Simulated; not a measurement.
# LiBr (Fm-3m):H_i (+1), local modes and isotope shifts

Which modes are local to H_i in LiBr (Fm-3m), and how do they shift with mass?

Calculated with an electronic-structure code; plane-wave PAW DFT, PBE; finite-displacement force constants among the atoms nearest to a defect, the others at rest.

## (1) The starting structure

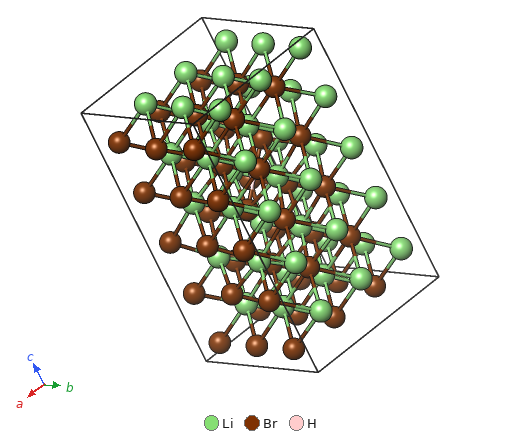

The starting structure, seen slightly off an axis (lithium green, bromine brown, hydrogen pink). H lies hidden behind other atoms in this view.

The cell holds 91 atoms: 45 Li, 45 Br and 1 H. Its edges and angles: a = 11.686 Å, b = 11.686 Å, c = 19.477 Å, α = 60.0°, β = 60.0°, γ = 60.0°. It derives from LiBr (space group Fm-3m). Nearest the centre at fractional (0.417, 0.583, 0.550): Br46 at 1.22 Å, H91 at 1.36 Å, Li57 at 1.71 Å, Br18 at 2.84 Å, Br48 at 3.08 Å, Br26 at 3.09 Å, Br56 at 3.15 Å, Li77 at 3.18 Å. The cell carries charge +1.

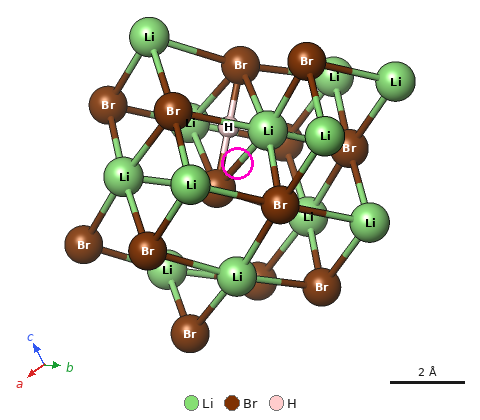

The atoms within 5 Å of the centre. A ring marks the centre wherever it is empty.

The cell's shortest repeat is 11.7 Å.

## (2) Vibrational modes, charge +1

Forces under small displacements give the force constants. A mode that lives on the defect needs only the atoms around it, at up to six displacements each.

The 5 atoms nearest to the defect's light atom are displaced in turn, the others stay at rest.

Contents of phon.qp1/input.yaml:

```yaml
crystal:
  lattice:
    - [0.0, 8.26332067, 8.26332067]
    - [8.26332067, 0.0, 8.26332067]
    - [13.77220111, 13.77220111, 0.0]
  atoms:
    - { symbol: Li, position: [0.00069721263, -0.00113871824, 0.00115837273] }
    - { symbol: Br, position: [0.1681138201, 0.16888154764, 0.09777830434] }
[... 4 atom lines left out ...]
    - { symbol: Li, position: [-0.00215132071, 0.004296011, 0.59847832593] }
[... 7 atom lines left out ...]
    - { symbol: Li, position: [-0.00111527106, 0.33511963441, 0.39960471517] }
    - { symbol: Br, position: [0.16768613674, 0.49880281657, 0.49943452356] }
[... 1 atom line left out ...]
    - { symbol: Br, position: [0.18679658678, 0.50210323726, 0.6866642831] }
[... 1 atom line left out ...]
    - { symbol: Br, position: [0.16712970653, 0.50301098985, 0.8969438659] }
[... 5 atom lines left out ...]
    - { symbol: Br, position: [0.16755691362, 0.83651874668, 0.49963241234] }
    - { symbol: Li, position: [-0.00498329788, 0.67524449573, 0.59400153178] }
    - { symbol: Br, position: [0.16322244964, 0.83784421243, 0.70202802539] }
    - { symbol: Li, position: [-0.01328506125, 0.68145778526, 0.80876692547] }
[... 5 atom lines left out ...]
    - { symbol: Li, position: [0.33243973299, 0.00548681262, 0.39693873968] }
    - { symbol: Br, position: [0.5043778653, 0.16463705999, 0.49703661218] }
    - { symbol: Li, position: [0.33384010177, 0.00117741498, 0.59951763127] }
    - { symbol: Br, position: [0.50029288032, 0.16592856555, 0.69926139373] }
[... 5 atom lines left out ...]
    - { symbol: Br, position: [0.50045625751, 0.49952533093, 0.30196363488] }
[... 1 atom line left out ...]
    - { symbol: Br, position: [0.48172709413, 0.50040081801, 0.51181049962] }
    - { symbol: Li, position: [0.33376236205, 0.2983885949, 0.59958446344] }
    - { symbol: Br, position: [0.50018156846, 0.50365623971, 0.69945739419] }
    - { symbol: Li, position: [0.3410995867, 0.32641327649, 0.80475800421] }
[... 4 atom lines left out ...]
    - { symbol: Br, position: [0.50007314416, 0.8318707767, 0.3024811381] }
    - { symbol: Li, position: [0.32657027954, 0.67622090602, 0.39401342633] }
    - { symbol: Br, position: [0.50432042546, 0.83809406884, 0.49719178129] }
    - { symbol: Li, position: [0.33362434823, 0.70413423114, 0.59953269662] }
[... 1 atom line left out ...]
    - { symbol: Li, position: [0.33503713223, 0.66672047937, 0.80197220873] }
[... 6 atom lines left out ...]
    - { symbol: Br, position: [0.82945509566, 0.17065920638, 0.49938903952] }
[... 1 atom line left out ...]
    - { symbol: Br, position: [0.83222751578, 0.16767685341, 0.70061229128] }
[... 5 atom lines left out ...]
    - { symbol: Br, position: [0.82605160575, 0.50110315062, 0.30414727936] }
    - { symbol: Li, position: [0.68070321361, 0.32104569407, 0.39030216811] }
    - { symbol: Br, position: [0.82963567943, 0.50298581852, 0.49930772935] }
    - { symbol: Li, position: [0.67307469743, 0.32698242459, 0.60497746964] }
[... 1 atom line left out ...]
    - { symbol: Li, position: [0.66535878847, 0.33614059057, 0.80014785678] }
[... 3 atom lines left out ...]
    - { symbol: Li, position: [0.66628001412, 0.66727895789, 0.20048737474] }
[... 1 atom line left out ...]
    - { symbol: Li, position: [0.68061457789, 0.68331834207, 0.39022026681] }
[... 1 atom line left out ...]
    - { symbol: Li, position: [0.66988592613, 0.66660871657, 0.60049012746] }
    - { symbol: Br, position: [0.83839760433, 0.83166645763, 0.69960320576] }
[... 2 atom lines left out ...]
    - { symbol: H, position: [0.33439631596, 0.50130151276, 0.59910761267] }
  host:
    repeats: [3, 3, 5]
    atoms:
      - { symbol: Li, position: [0.0, 0.0, 0.0] }
      - { symbol: Br, position: [0.5, 0.5, 0.5] }
total_charge: 1
basis:
  ecutwfc: 420
  xc_grid: 2
hamiltonian:
  xc: pbe
kpoints:
  mp_grid: { grid: [1, 1, 1] }
scf:
  occupations: { method: fermi_dirac, width: 0.01 }
  max_iter: 100
output: {}
checkpoint:
  read: "../qp1.relax_smeared.run"
  write: "../phon.qp1.run"
  compress: false
  write_wavefunctions: false
  write_every: 100000
phonons:
  supercell: [1, 1, 1]
  displaced_sites: [17, 45, 46, 56, 90]
```

Launch:

```sh
$ dft run input.yaml --threads 4 --pin off --max-ram 7536MiB --backend cpu --events-out ev --progress --plain --runs-dir out
```

Numbers of over 12 decimals in the logs are rounded to 6 here.

What it wrote:

```text
[... repeated set-up lines and file paths are left out, and long positions are rounded to six places ...]
Engine: dft, x86_64-unknown-linux-gnu
Pseudopotentials: kind: paw
Pseudopotential: Li, paw, valence charge 3, recommended cutoff 420 eV (normal), Li.paw
Pseudopotential: Br, paw, valence charge 7, recommended cutoff 420 eV (normal), Br.paw
Pseudopotential: H, paw, valence charge 1, recommended cutoff 420 eV (normal), H.paw
Functional definition: PBE
  parameter kappa = 0.804
  parameter beta = 0.066725
  exchange = pbe_x(kappa = kappa, mu = beta*pi^2/3)
  correlation = pbe_c(beta = beta)
Crystal: 91 atoms, lattice volume = 1880.800 Å³
Basis set: ecut = 420 eV, 36763 PW (Γ), exchange–correlation on 160×160×270 points (8 copies of the dense FFT grid, shifted against one another)
Bands: 316, of which v1, the nominal top of the filled ones, is band 225 counted from 1 (224 counted from 0)
Symmetry: 1 space group operations
k-points: 1
Non-local potential: Li, projectors of the file, l = 0: 3, l = 1: 2, l = 2: 1
Non-local potential: Br, projectors of the file, l = 0: 2, l = 1: 2, l = 2: 2
Non-local potential: H, projectors of the file, l = 0: 2, l = 1: 1
PAW form: soft (Blöchl's): semilocal exchange-correlation on the pseudo side does not see the compensation charge
PAW one-centre angular grid: Li, 110 points (default); XC on 64 Gauss nodes
PAW one-centre angular grid: Br, 110 points (default); XC on 64 Gauss nodes
PAW one-centre angular grid: H, 110 points (default); XC on 64 Gauss nodes
Initial density: read from a saved state, or passed on in memory by an earlier SCF of this step, an earlier step, the calling program or the single point that the run made first
Initial wavefunctions: those read from a saved state, or passed on in memory by an earlier step or the calling program
Functional: x = pbe(κ = 0.804, μ = 0.219515), c = pbe(β = 0.066725)
iter 1 solved again at ethr=4.65e-12 eV; its pass at ethr=3.10e-3 eV (dr2=2.09e-8 eV) is discarded
SCF iter   1: F=—  HF=-134610.050364 eV  |F-HF|=—  |Δ(HF+E_count)|=         —  Δρ=1.03e-6  dr2=2.07e-8  ethr=4.65e-12  ⟨swp⟩=3.0  Hψ=881  notcnv=0
preconditioner: auto → Resta (q_TF=auto, 2.150 Å⁻¹)  ε∞=2.9  [insulator: Δε(μ)=4.647 eV  Ē_g=11.673 eV  σ=0.010 eV  W_gap=1.00  n_scr=304 (ndim 8)  ℏωp=16.2 eV  f_vac=0.000  D(μ)=0.00/eV (n_scr^D=0)  ε∞_Penn≈2.9]
SCF iter   2: F=—  HF=-134610.050364 eV  |F-HF|=—  |Δ(HF+E_count)|=   1.16e-8  Δρ=6.07e-7  dr2=6.96e-9  ethr=4.59e-12  ⟨swp⟩=2.0  Hψ=366  notcnv=0
SCF iter   3: F=—  HF=-134610.050364 eV  |F-HF|=—  |Δ(HF+E_count)|=   8.88e-9  Δρ=1.14e-7  dr2=3.70e-10  ethr=1.55e-12  ⟨swp⟩=2.0  Hψ=521  notcnv=0
SCF iter   4: F=-134610.050364 eV  HF=-134610.050364 eV  |F-HF|=0.00e0  |Δ(HF+E_count)|=  3.49e-10  Δρ=1.94e-8  dr2=8.47e-12  ethr=1.00e-12  ⟨swp⟩=5.0  Hψ=951  notcnv=0
SCF 1 converged in 4 iterations: F = -134610.050364 eV  dr2 = 8.47e-12
[...]
SCF 2 converged in 7 iterations: F = -134610.050346 eV  dr2 = 6.75e-13
[...]
SCF 3 converged in 9 iterations: F = -134610.050354 eV  dr2 = 2.45e-12
[...]
SCF 4 converged in 7 iterations: F = -134610.050363 eV  dr2 = 7.44e-13
[...]
SCF 5 converged in 9 iterations: F = -134610.050354 eV  dr2 = 1.10e-12
[...]
SCF 6 converged in 7 iterations: F = -134610.050353 eV  dr2 = 7.07e-13
[...]
SCF 7 converged in 9 iterations: F = -134610.050347 eV  dr2 = 2.23e-12
[...]
SCF 8 converged in 7 iterations: F = -134610.050359 eV  dr2 = 5.61e-13
[...]
SCF 9 converged in 9 iterations: F = -134610.050358 eV  dr2 = 1.34e-12
[...]
SCF 10 converged in 7 iterations: F = -134610.050363 eV  dr2 = 5.79e-13
[...]
SCF 11 converged in 9 iterations: F = -134610.050362 eV  dr2 = 1.23e-12
[...]
SCF 12 converged in 7 iterations: F = -134610.050359 eV  dr2 = 5.74e-13
[...]
SCF 13 converged in 9 iterations: F = -134610.050358 eV  dr2 = 1.19e-12
[...]
SCF 14 converged in 7 iterations: F = -134610.050357 eV  dr2 = 5.49e-13
[...]
SCF 27 converged in 9 iterations: F = -134610.050343 eV  dr2 = 2.27e-12
[...]
SCF 28 converged in 7 iterations: F = -134610.050354 eV  dr2 = 7.78e-13
[...]
SCF 29 converged in 9 iterations: F = -134610.050363 eV  dr2 = 1.17e-12
[...]
SCF 30 converged in 7 iterations: F = -134610.050343 eV  dr2 = 7.01e-13
[...]
SCF 31 converged in 9 iterations: F = -134610.050357 eV  dr2 = 2.17e-12
SCF converged after 4 iterations
Free energy (F): -134610.050364 eV
Harris-Foulkes:  -134610.050364 eV  (|F-HF|=0.00e0)
Internal energy: -134610.050364 eV  (E = F + TS)
E sigma→0 (E₀):  -134610.050364 eV
Fermi energy:    4.369523 eV
--- Per-component energies (eV) ---
  E_band       = -4606.993857
  E_kinetic    = 7015.055040
  E_local      = -14132.585473  (includes V_loc(G=0)·N_el)
  E_nonlocal   = 1669.905786
  E_hartree    = 3632.183054
  E_xc         = -12421.021893
  E_vxc        = -5328.485886  (∫ρ·V_xc dr)
  E_paw        = -102042.846389  (= ΣΔE_a)
  E_vpaw       = -1095.248926  (= ΣTr[D̂ρ^β])
  E_aug_tail   = -0.000584  (compensation charges beyond the density's cutoff)
  E_ewald      = -18330.739905
  E_smearing   = -0.000000  (= −TS)
  E_closure    = 0.000000  (closes the sum)
  E_deformation_potential = 10.538275  (in the stress; not in F)
  Σ components = -134610.050364   (vs F -134610.050364, Δ=0.00e0)
--- Forces (eV/Å), atoms counted from 1 ---
  atom   1  Li    -0.00009803    -0.00000204     0.00014781
  atom   2  Br    -0.00013489     0.00013223    -0.00005988
  [... 15 atoms left out ...]
  atom  18  Br    -0.00159230     0.00166032     0.00127097
  [... 7 atoms left out ...]
  atom  26  Br     0.00032843    -0.00097645     0.00075916
  [... 19 atoms left out ...]
  atom  46  Br     0.00290817    -0.00188609    -0.00297577
  [... 1 atom left out ...]
  atom  48  Br     0.00140425     0.00092348    -0.00037743
  [... 6 atoms left out ...]
  atom  55  Li     0.00062956     0.00105684    -0.00027649
  atom  56  Br     0.00005010    -0.00040089     0.00014037
  atom  57  Li     0.00012903     0.00003942     0.00030580
  [... 19 atoms left out ...]
  atom  77  Li     0.00025973    -0.00068320     0.00011612
  [... 7 atoms left out ...]
  atom  85  Li     0.00032900     0.00045556    -0.00050694
  [... 5 atoms left out ...]
  atom  91  H     -0.00009012     0.00099712    -0.00035463
  max |Σ_I F_I| component: 9.99e-6 eV/Å
--- Band table (eV) ---
  k-point 0: bands = ["-42.4911", "-42.4909", "-42.4216", "-42.4082", [... 308 left out ...] "10.7465", "10.7566", "10.7742", "10.7779"]
--- Phonons: 30 displaced members + reference (amplitude 0.0025 Å, Σ member SCF iterations 240) ---
  symmetry images taken by strict's conditions (phonons.symmetry_images: auto; settled by no image being taken that strict refuses)
  force constants formed among 5 of 91 sites (Br 17, Br 45, Li 46, Li 56, H 90); the other 86 at rest. The modes move the named sites alone.
  the frequencies, the zero-point energy and the sums are of the block with the acoustic sum rule laid on its rows. Row sums over every site: 9.8e-5 eV/Å² at the most
  transpose residual: 2.7e-5 eV/Å²
  largest component of a force at the reference: 3.0e-3 eV/Å on a named site, 1.4e-3 eV/Å on a site at rest
  frequencies among the named sites at Γ of the cell (cm⁻¹): 44.03 69.72 70.30 72.33 75.38 149.64 154.77 200.02 246.90 253.61 261.20 282.23 649.82 776.54 956.46
  unstable modes among the named sites: 0
  frequencies as built, with no sum rule (cm⁻¹): 44.03 69.72 70.29 72.32 75.38 149.63 154.76 200.02 246.90 253.61 261.19 282.23 649.80 776.56 956.44
  zero-point energy: 0.264269 eV/cell   skipped modes (ω ≤ 0): 0
  not written: the harmonic force-constant file, the file of eigenvectors (these modes' are written with the force constants), the density of states and the dispersion, which are of every site
```

Run time: 3.4 min. Hardware: 4 threads of Intel Xeon 6975P-C (Granite Rapids), shared host; peak memory 2.2 GiB.

Frequencies (cm⁻¹): 44, 70, 70, 72, 75, 150, 155, 200, 247, 254, 261, 282, 650, 777, 956.

The highest modes, neighbours within 0.3 cm⁻¹ together, with the atoms that hold the largest share of the mass-weighted motion:

```
mode (cm⁻¹)  modes   mostly on  share
        956      1         H91   0.97
        777      1         H91   0.98
        650      1         H91   0.99
        282      1  2 Li atoms   1.00
        261      1  2 Li atoms   1.00
        254      1  2 Li atoms   0.98
        247      1  2 Li atoms   0.99
        200      1  2 Br atoms   1.00
        155      1  2 Li atoms   1.00
        150      1  2 Li atoms   1.00
         75      1  2 Br atoms   0.99
         72      1  2 Br atoms   1.00
```

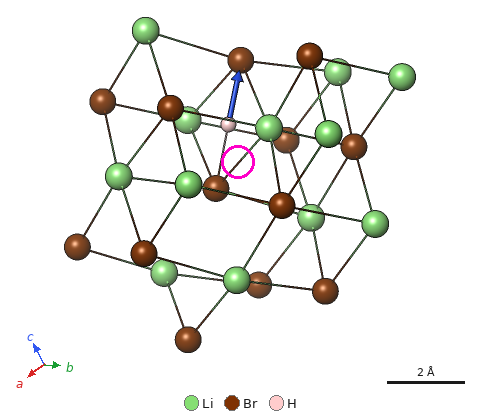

Displacements in the mode at 956 cm⁻¹; arrows are exaggerated. A ring marks the centre wherever it is empty.

The same force constants with one atom's mass changed (harmonic; one of equivalent atoms and modes; a selection: the three modes with most weight on each atom were tried, and rows pass where the shift fits the atom's share). 0.113 u is the muon, whose zero-point motion makes the harmonic value poor.

| atom | mass (u) | new mass (u) | mode (cm⁻¹) | with the new mass (cm⁻¹) | old over new |
| --- | --- | --- | --- | --- | --- |
| H91 | 1.008 | 0.113 | 956 | 2819 | 0.339 |
| H91 | 1.008 | 0.113 | 776 | 2301 | 0.338 |
| H91 | 1.008 | 0.113 | 650 | 1931 | 0.337 |
| H91 | 1.008 | 2.014 | 956 | 686 | 1.394 |
| H91 | 1.008 | 2.014 | 776 | 554 | 1.402 |
| H91 | 1.008 | 2.014 | 650 | 462 | 1.408 |
| H91 | 1.008 | 3.016 | 956 | 569 | 1.681 |
| H91 | 1.008 | 3.016 | 776 | 457 | 1.699 |
| H91 | 1.008 | 3.016 | 650 | 379 | 1.716 |

## (3) Outcome

```
atoms displaced      : 5
highest modes        : 956, 777, 650, 282 cm⁻¹
highest mode lies on : H91, share 0.97
```

**Reading.** The highest mode among the displaced atoms lies at 956 cm⁻¹, with a share of 0.97 on H91. More than 3 % above the host's highest zone-centre mode (321 cm⁻¹, from a linear-response run of the host's unit cell, which may be at another functional or a lower cutoff, so it is good to some per cent) lie 956 cm⁻¹ (H91), 777 cm⁻¹ (H91), 650 cm⁻¹ (H91). A mode above the host's spectrum can't spread into the crystal, and holding atoms can only lower the highest mode, so that one is local unless the host has higher modes off the zone centre. In the relaxed cell the nearest neighbours of H91 are Br46 at 1.71 Å, Br18 at 1.72 Å and Li57 at 2.37 Å. Deuterium moves the 956 cm⁻¹ mode to 686 cm⁻¹, a ratio of 1.394 against √2 = 1.414 for a hydrogen on a fixed wall. Limits: harmonic modes at zero temperature, the far atoms held, one cell of 91 atoms sampled at the zone centre, and PBE's own bond lengths, which move frequencies by a few per cent.

[Logs are printed without paths, hosts, clocks, repeated set-up lines and the standing remarks that a program may print on its own settings, such as how far it seeks lower states.]

[Hosts, paths, dates, database ids (printed as entryN), source tags and the programs' standing remarks are cut or masked in the printed files.]

[For some hosts the program warned that the k-mesh of the response run may be too coarse for force constants and the static dielectric constant; such warnings are not shown here.]
